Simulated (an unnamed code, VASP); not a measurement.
## Cross-check of HgSe (Tiemannite) between VASP and the unnamed code

Aim: how closely do two programs agree when they are given the same cell, functional and k mesh?

Program: the unnamed code. Level of theory: plane waves, with VASP 6.6.1 beside it; relaxation of cell and atoms at PBEsol, spin-orbit coupling. Results are calculated unless marked as measured.

## (1) Set-up

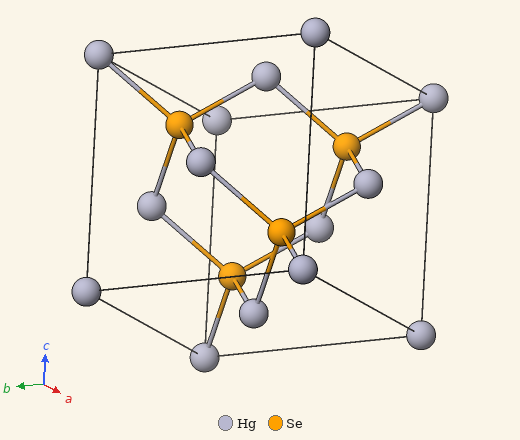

The starting structure, seen from a free direction (mercury light grey, selenium orange). This picture shows the conventional cell, with its axes. Bonds to atoms that aren't drawn are left out. Some periodic images of atoms are drawn too.

## (2) the unnamed code: relaxation of cell and atoms, PBEsol, spin-orbit coupling

The unnamed code runs on its fully relativistic PAW (standard-fr) files.

The relaxed volume is the usual yardstick between codes: its relative difference is about their pressure difference at one cell divided by the bulk modulus.

File input.yaml:

```yaml
crystal:
  lattice:
    - [0.0, 3.0721207708, 3.0721207708]
    - [3.0721207708, 0.0, 3.0721207708]
    - [3.0721207708, 3.0721207708, 0.0]
  atoms:
    - { symbol: Hg, position: [0.0, 0.0, 0.0] }
    - { symbol: Se, position: [0.75, 0.75, 0.75] }
hamiltonian:
  xc: pbesol
  pseudopotentials: { kind: paw_fr }
magnetization:
  noncollinear: true
  spin_orbit: true
kpoints:
  mp_grid: { grid: [10, 10, 10] }
scf:
  occupations: { method: methfessel_paxton, width: 0.15 }
relax:
  f_tol: 0.01
  max_steps: 60
  cell: { stress_tol: 0.05 }
output:
  forces: true
  stress: true
```

The run is started by

```
$ dft run input.yaml --threads 4 --pin off --max-ram 9216MiB --backend cpu --events-out ev --progress --plain --runs-dir out
```

Numbers of over 12 decimals in the logs are rounded to 6 here.

What it wrote:

```text
Engine: dft, x86_64-unknown-linux-gnu
Pseudopotentials: kind: paw_fr
Pseudopotential: Hg, paw_fr, valence charge 20, recommended cutoff 420 eV (normal), Hg.paw#standard-fr
Pseudopotential: Se, paw_fr, valence charge 16, recommended cutoff 420 eV (normal), Se.paw#standard-fr
Functional definition: PBEsol
  exchange = pbesol_x
  correlation = pbesol_c
non-collinear run that drives no moment, with spin-orbit: no starting moment large enough to seed its density (crystal.atoms[].spin), no starting occupations that ask for one, no magnetisation constraint and no magnetic field, so the semilocal B_xc is pinned to zero
Crystal: 2 atoms, lattice volume = 57.989 Å³
Basis set: ecut = 420 eV, 1139 PW (Γ), exchange–correlation on 60×60×60 points (8 copies of the dense FFT grid, shifted against one another)
Bands: 44, of which v1, the nominal top of the filled ones, is band 36 counted from 1 (35 counted from 0)
Symmetry: 24 space group operations + 24 with time reversal
Magnetic group: BNS 216.75 (UNI 1577), of the structure as read, at distance tolerance 3.9e-5 Å
k-points: 47 of 1000 (time reversal used)
Projection manifold: j_resolved (fully-relativistic pseudo-atomic orbitals)
Non-local potential: Hg, projectors of the file, l = 0: 3, l = 1: 4, l = 2: 4, l = 3: 2
Non-local potential: Se, projectors of the file, l = 0: 2, l = 1: 4, l = 2: 6, l = 3: 2
PAW form: soft (Blöchl's): semilocal exchange-correlation on the pseudo side does not see the compensation charge
PAW frozen core: Hg, regenerated for the run's functional, and the local potential with it (the file was generated under x = pbe(κ = 0.804, μ = 0.219515), c = pbe(β = 0.066725))
PAW frozen core: Se, regenerated for the run's functional, and the local potential with it (the file was generated under x = pbe(κ = 0.804, μ = 0.219515), c = pbe(β = 0.066725))
PAW one-centre angular grid: Hg, 590 points (default); XC on 64 Gauss nodes
PAW one-centre angular grid: Se, 590 points (default); XC on 96 Gauss nodes
Initial density: superposition of atomic densities (chi_scale 0.1, normalization cell, long waves kept (reshape's long-wave potential 0.00 eV rms))
Initial wavefunctions: pseudopotential atomic-orbital guess
Functional: x = pbesol(κ = 0.804, μ = 0.123457), c = pbesol(β = 0.046)
SCF iter   1: F=—  HF=-19132.827276 eV  |F-HF|=—  |Δ(HF+E_count)|=         —  Δρ=2.91e-2  dr2=4.60e-1  dr2_m=0.00e0 (ungated)  ethr=3.10e-3  |M|=0.00e0 ∫|m|=0.00e0 μB  |m|>n=0.0e0 m-floor=0.0e0 τ_xc=0.0e0  β_m=0.30  ⟨swp⟩=8.4  Hψ=9958  notcnv=0  defer=4
preconditioner: auto → none  [insulator: Δε(μ)=0.301 eV  Ē_g=11.262 eV  σ=0.150 eV  W_gap=0.57  n_scr=14 (ndim 8)  ℏωp=20.7 eV  f_vac=0.185  D(μ)=0.05/eV (n_scr^D=0)  ε∞_Penn≈4.4]
SCF iter   2: F=—  HF=-19132.682668 eV  |F-HF|=—  |Δ(HF+E_count)|=   1.45e-1  S|Δr|=    0.00e0  Δρ=1.65e-2  dr2=8.48e-2  dr2_m=0.00e0 (ungated)  ethr=1.28e-3  |M|=0.00e0 ∫|m|=0.00e0 μB  |m|>n=0.0e0 m-floor=0.0e0 τ_xc=0.0e0  β_m=0.39  ⟨swp⟩=2.6  Hψ=3287  notcnv=0  defer=155
SCF iter   3: F=—  HF=-19132.659488 eV  |F-HF|=—  |Δ(HF+E_count)|=   2.32e-2  S|Δr|=    0.00e0  Δρ=7.99e-3  dr2=1.78e-2  dr2_m=0.00e0 (ungated)  ethr=2.36e-4  |M|=0.00e0 ∫|m|=0.00e0 μB  |m|>n=0.0e0 m-floor=0.0e0 τ_xc=0.0e0  β_m=0.55  ⟨swp⟩=2.0  Hψ=2117  notcnv=0  defer=155
SCF iter   4: F=—  HF=-19132.655047 eV  |F-HF|=—  |Δ(HF+E_count)|=   4.44e-3  S|Δr|=    0.00e0  Δρ=5.23e-4  dr2=6.54e-5  dr2_m=0.00e0 (ungated)  ethr=4.93e-5  |M|=0.00e0 ∫|m|=0.00e0 μB  |m|>n=0.0e0 m-floor=0.0e0 τ_xc=0.0e0  β_m=0.60  ⟨swp⟩=2.0  Hψ=2980  notcnv=0  defer=155
SCF iter   5: F=—  HF=-19132.655023 eV  |F-HF|=—  |Δ(HF+E_count)|=   2.33e-5  S|Δr|=    0.00e0  Δρ=1.27e-4  dr2=3.47e-6  dr2_m=0.00e0 (ungated)  ethr=1.82e-7  |M|=0.00e0 ∫|m|=0.00e0 μB  |m|>n=0.0e0 m-floor=0.0e0 τ_xc=0.0e0  β_m=0.67  ⟨swp⟩=2.0  Hψ=3513  notcnv=0  defer=155
SCF iter   6: F=—  HF=-19132.655026 eV  |F-HF|=—  |Δ(HF+E_count)|=   2.64e-6  S|Δr|=    0.00e0  Δρ=1.63e-5  dr2=1.16e-7  dr2_m=0.00e0 (ungated)  ethr=9.63e-9  |M|=0.00e0 ∫|m|=0.00e0 μB  |m|>n=0.0e0 m-floor=0.0e0 τ_xc=0.0e0  β_m=0.57  ⟨swp⟩=2.0  Hψ=3243  notcnv=0  defer=155
SCF iter   7: F=-19132.655026 eV  HF=-19132.655026 eV  |F-HF|=2.19e-9  |Δ(HF+E_count)|=   8.01e-8  S|Δr|=    0.00e0  Δρ=6.97e-6  dr2=1.24e-8  dr2_m=0.00e0 (ungated)  ethr=2.78e-10  |M|=0.00e0 ∫|m|=0.00e0 μB  |m|>n=0.0e0 m-floor=0.0e0 τ_xc=0.0e0  ⟨swp⟩=4.0  Hψ=6148  notcnv=0
SCF 1 converged in 7 iterations: F = -19132.655026 eV  dr2 = 1.24e-8
  greatest PAW one-centre occupation: 1.000 electrons in one spin orbital (limit 2), on the Hg atom at site 0 (counted from 0), in its partial waves of l = 0
relax step   1: F+E_penalty+E_count = -19132.65502577 eV  Δ(F+E_penalty+E_count) = +0.000e0 eV  max|allowed force component| = 9.483e-17 eV/Å  Δτ_max = 0.0000 Å  P = -0.838 GPa  Ω = 57.989 Å³  (7 SCF iters, dr2 threshold 1.00e-7 eV, accepted)
[...]
relax step   2: F+E_penalty+E_count = -19132.65740111 eV  Δ(F+E_penalty+E_count) = -2.375e-3 eV  max|allowed force component| = 2.573e-17 eV/Å  Δτ_max = 0.0000 Å  P = +0.332 GPa  Ω = 56.692 Å³  energy of the carried Pulay correction = +2.157e-4 eV  (4 SCF iters, dr2 threshold 2.00e-7 eV, accepted)
[...]
relax step   3: F+E_penalty+E_count = -19132.65769884 eV  Δ(F+E_penalty+E_count) = -2.977e-4 eV  max|allowed force component| = 1.995e-17 eV/Å  Δτ_max = 0.0000 Å  P = -0.012 GPa  Ω = 57.054 Å³  energy of the carried Pulay correction = +1.550e-4 eV  (4 SCF iters, dr2 threshold 2.00e-7 eV, accepted)
[...]
relax step   4: F+E_penalty+E_count = -19132.65754064 eV  Δ(F+E_penalty+E_count) = +1.582e-4 eV  max|allowed force component| = 3.123e-17 eV/Å  Δτ_max = 0.0000 Å  P = -0.010 GPa  Ω = 57.054 Å³  stress off target by 1.02e-2 GPa  SCF on the basis re-selected at this cell (its energy is not comparable with the rows above)  (5 SCF iters)
basis re-selected at this cell: Δ(F+E_penalty+E_count) = +1.582e-4 eV, ΔP = +0.001 GPa vs the last step (what re-selecting the basis moved, of the pressure what is left beyond the Pulay correction that the steps carried, after the strain that the cell walked since its last selection, with what the two solves' SCF thresholds leave and, on support functions, any second-order correction that the steps lacked; it is no m [...]
SCF converged after 5 iterations
Stability not checked: this state was not tested for a lower state beside it, because cold or Methfessel-Paxton smearing, or corrected tetrahedra, fill the levels in a way that the test cannot read (fill_not_monotonic; see scf.lower_state_search)
Magnetization: |M| = 0.0000 μB,  M = (+0.0000, +0.0000, +0.0000) μB
Absolute magnetization: 0.0000 μB (∫|m|)
  site 0: m = (+0.0000, +0.0000, +0.0000) μB, |m| = 0.0000 μB  (R = 1.09 Å)
  site 1: m = (+0.0000, +0.0000, +0.0000) μB, |m| = 0.0000 μB  (R = 1.09 Å)
Free energy (F): -19132.657541 eV
Harris-Foulkes:  -19132.657541 eV  (|F-HF|=2.18e-11)
Internal energy: -19132.657730 eV  (E = F + TS)
E sigma→0 (E₀):  -19132.657588 eV
Entropy (-TS):   0.000189 eV (0.095 meV/atom)
Fermi energy:    8.580311 eV
Step filling:    the computed levels leave a gap of 0.0000 eV = 0.0 smearing widths at the electron count; against every level under it full and every level over it empty, smearing changes F+E_penalty+E_count by +0.015 meV and its σ→0 estimate by -0.032 meV
--- Per-component energies (eV) ---
  E_band       = -890.302178
  E_kinetic    = 721.799539
  E_local      = -5810.445682  (includes V_loc(G=0)·N_el)
  E_nonlocal   = -530.676619
  E_hartree    = 2653.418612
  E_xc         = -321.914284
  E_vxc        = -359.350367  (∫ρ·V_xc dr)
  E_paw        = -11697.972518  (= ΣΔE_a)
  E_vpaw       = -218.466439  (= ΣTr[D̂ρ^β])
  E_aug_tail   = 0.000259  (compensation charges beyond the density's cutoff)
  E_ewald      = -4148.213669
  E_core_change = 1.346630  (= ΣΔE_core)
  E_smearing   = 0.000189  (= −TS)
  E_closure    = 0.000000  (closes the sum)
  Σ components = -19132.657541   (vs F -19132.657541, Δ=0.00e0)
--- Forces (eV/Å), atoms counted from 1 ---
  atom   1  Hg    -0.00000000    -0.00000000     0.00000000
  atom   2  Se     0.00000000     0.00000000    -0.00000000
  max |Σ_I F_I| component: 2.54e-17 eV/Å
--- Stress (GPa, compression-positive) ---
       -0.010175      -0.000000       0.000000
       -0.000000      -0.010175       0.000000
       -0.000000       0.000000      -0.010175
  P = ⅓ Tr σ = -0.0102 GPa (-0.102 kbar)
--- Relaxed structure (3 steps of the walk, 3 accepted, 1 SCFs on fresh bases) ---
  F+E_penalty+E_count = -19132.65754064 eV   max|allowed force component| = 3.123e-17 eV/Å   (the final SCF, on the basis selected at the relaxed cell)
  cell:  # Å, volume = 57.0540 Å³
    - [0, 3.055522, 3.055522]
    - [3.055522, 0, 3.055522]
    - [3.055522, 3.055522, 0]
  atoms:
    - { symbol: Hg, position: [0, 0, 0] }
    - { symbol: Se, position: [0.750000, 0.750000, 0.750000] }
```

Run time: 23 s. Hardware: 4 threads of Intel Xeon Platinum 8559C (Emerald Rapids), shared host; peak memory 0.74 GiB.

## (3) VASP: relaxation of cell and atoms, PBEsol, spin-orbit coupling

The same cell, functional, mesh and smearing now go to VASP, with its own data sets and cutoff.

Lines of VASP's logs that name or quote its potential files are left out.

File INCAR:

```
SYSTEM = HgSe
PREC = Accurate
ENCUT = 450
EDIFF = 1E-06
NELM = 100
ISMEAR = 1
SIGMA = 0.15
LREAL = .FALSE.
ALGO = Normal
GGA = PS
LNONCOLLINEAR = .TRUE.
MAGMOM = 0 0 0 0 0 0
NBANDS = 30
GGA_COMPAT = .FALSE.
LASPH = .TRUE.
LSORBIT = .TRUE.
LORBIT = 11
LWAVE = .FALSE.
LCHARG = .FALSE.
KPAR = 4
IBRION = 2
NSW = 50
ISIF = 3
EDIFFG = -0.004
```

File POSCAR:

```
HgSe
1.0
    0.0000000000      3.0721207708      3.0721207708
    3.0721207708      0.0000000000      3.0721207708
    3.0721207708      3.0721207708      0.0000000000
Hg Se
1 1
Direct
    0.0000000000      0.0000000000      0.0000000000
    0.7500000000      0.7500000000      0.7500000000
```

File KPOINTS:

```
Automatic mesh
0
Gamma
10 10 10
0 0 0
```

Potentials, in the order of the species: Hg and Se (PBE family, release 64).

The run is started by

```
$ mpirun -np 4 vasp_ncl
```

What it wrote:

```text
[banner, memory and clock lines left out]
running    4 mpi-ranks, on    1 nodes
 distrk:  each k-point on    1 cores,    4 groups
 distr:  one band on    1 cores,    1 groups

 POSCAR found type information on POSCAR HgSe
 POSCAR found :  2 types and       2 ions
|                                                                             |
|               ----> ADVICE to this user running VASP <----                  |
|                                                                             |
|     You enforced a specific xc type in the INCAR file but a different       |
|     [... a line on the potential file left out ...]
|     I HOPE YOU KNOW WHAT YOU ARE DOING!                                     |
|                                                                             |

 LDA part: xc-table for (Slater+PW92), standard interpolation
 POSCAR, INCAR and KPOINTS ok, starting setup
 FFT: planning ... GRIDC
 FFT: planning ... GRID_SOFT
 FFT: planning ... GRID
 WAVECAR not read
 entering main loop
       N       E                     dE             d eps       ncg     rms          rms(c)
DAV:   1     0.114523607610E+03    0.11452E+03   -0.75973E+03  4396   0.955E+02
DAV:   2     0.395234276290E+00   -0.11413E+03   -0.10828E+03  4868   0.255E+02
DAV:   3    -0.538365676797E+01   -0.57789E+01   -0.57320E+01  5128   0.573E+01
DAV:   5    -0.542321044124E+01   -0.21035E-03   -0.21035E-03  5120   0.325E-01    0.905E+00
DAV:   6    -0.512741156635E+01    0.29580E+00   -0.46349E-01  5588   0.110E+01    0.683E+00
DAV:   7    -0.511940256915E+01    0.80090E-02   -0.17231E-01  4878   0.302E+00    0.294E+00
DAV:   8    -0.511662076329E+01    0.27818E-02   -0.22316E-02  4890   0.198E+00    0.841E-01
DAV:   9    -0.511637409653E+01    0.24667E-03   -0.10520E-03  5100   0.375E-01    0.133E-01
DAV:  10    -0.511628616616E+01    0.87930E-04   -0.78671E-04  4788   0.404E-01    0.434E-02
DAV:  11    -0.511627772516E+01    0.84410E-05   -0.10993E-04  4914   0.151E-01    0.248E-02
DAV:  12    -0.511628262394E+01   -0.48988E-05   -0.26046E-05  4842   0.554E-02    0.231E-02
DAV:  13    -0.511628174613E+01    0.87781E-06   -0.31551E-06  4962   0.227E-02
   1 F= -.51162817E+01 E0= -.51163542E+01  d E =-.511628E+01  mag=    -0.0000     0.0000    -0.0000
 curvature:   0.00 expect dE= 0.000E+00 dE for cont linesearch  0.000E+00
 trial: gam= 0.00000 g(F)=  0.278E-47 g(S)=  0.111E-02 ort = 0.000E+00 (trialstep = 0.100E+01)
 search vector abs. value=  0.111E-02
 bond charge predicted
       N       E                     dE             d eps       ncg     rms          rms(c)
DAV:   1    -0.512960235646E+01   -0.13320E-01   -0.24289E-01  4776   0.583E+00    0.828E-01
DAV:   2    -0.511794848329E+01    0.11654E-01   -0.24912E-02  4734   0.241E+00    0.309E-01
DAV:   3    -0.511674442178E+01    0.12041E-02   -0.36324E-03  4890   0.593E-01    0.307E-01
DAV:   4    -0.511665313957E+01    0.91282E-04   -0.20785E-04  4818   0.154E-01    0.160E-01
DAV:   5    -0.511662419953E+01    0.28940E-04   -0.45422E-05  4782   0.522E-02    0.222E-02
DAV:   6    -0.511662214402E+01    0.20555E-05   -0.22567E-05  5280   0.705E-02    0.103E-02
DAV:   7    -0.511662238085E+01   -0.23682E-06   -0.70958E-06  4926   0.345E-02
   2 F= -.51166224E+01 E0= -.51166924E+01  d E =-.340635E-03  mag=    -0.0000    -0.0000     0.0000
 trial-energy change:   -0.000341  1 .order   -0.000356   -0.001110    0.000399
 step:   0.7237(harm=  0.7356)  dis= 0.00000  next Energy=    -5.116678 (dE=-0.396E-03)
 bond charge predicted
       N       E                     dE             d eps       ncg     rms          rms(c)
DAV:   1    -0.511767192140E+01   -0.10498E-02   -0.18621E-02  4764   0.162E+00    0.237E-01
DAV:   2    -0.511678774064E+01    0.88418E-03   -0.18934E-03  4734   0.658E-01    0.885E-02
DAV:   3    -0.511669263147E+01    0.95109E-04   -0.26895E-04  4890   0.164E-01    0.871E-02
DAV:   4    -0.511668327119E+01    0.93603E-05   -0.15798E-05  4854   0.410E-02    0.455E-02
DAV:   5    -0.511667967378E+01    0.35974E-05   -0.33121E-06  4806   0.151E-02    0.656E-03
DAV:   6    -0.511667912038E+01    0.55340E-06   -0.17222E-06  4232   0.194E-02
   3 F= -.51166791E+01 E0= -.51167498E+01  d E =-.397374E-03  mag=    -0.0000    -0.0000    -0.0000
 curvature:  -0.37 expect dE=-0.137E-05 dE for cont linesearch -0.137E-05
 trial: gam=-0.05463 g(F)=  0.659E-46 g(S)=  0.373E-05 ort = 0.644E-04 (trialstep = 0.945E+00)
 search vector abs. value=  0.127E-07
 reached required accuracy - stopping structural energy minimisation
```

(Part 1 of 2 ends here.)

[Lines on the potential files, build, host, timing and source positions are cut from VASP's logs without a mark.]

[Logs are printed without paths, hosts, clocks, repeated set-up lines and the standing remarks that a program may print on its own settings, such as how far it seeks lower states.]

[Hosts, paths, dates, database ids (printed as entryN), source tags and the programs' standing remarks are cut or masked in the printed files.]
